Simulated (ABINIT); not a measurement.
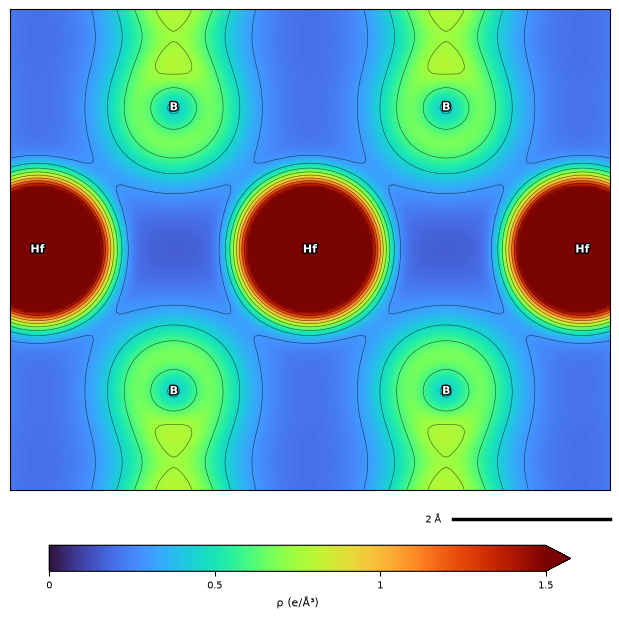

Figure 1: HfB2. Valence charge density (pseudo) on the (110) plane of the conventional cell.

Space group P6/mmm.

Method: ABINIT Kohn-Sham DFT of a periodic cell, PBE, JTH PAW PBE v2.0 (ABINIT).

Core electrons are frozen (PAW), and the valence fields are smoothed inside the atomic spheres.

**Interpret the plot.**

Atoms in the plane: Hf and B. Hf–B (2.51 Å): the density is about 0.32 e/Å³ at the midpoint. Between the atoms the lowest density in this plane is 0.16 e/Å³.

Timing: the PBE single point behind this (3 atoms in its input) took 8.6 s (wall time) on one thread of Arm Neoverse V1. The command was `abinit run.abi > log 2>&1`. The host was shared, so the time is rough.
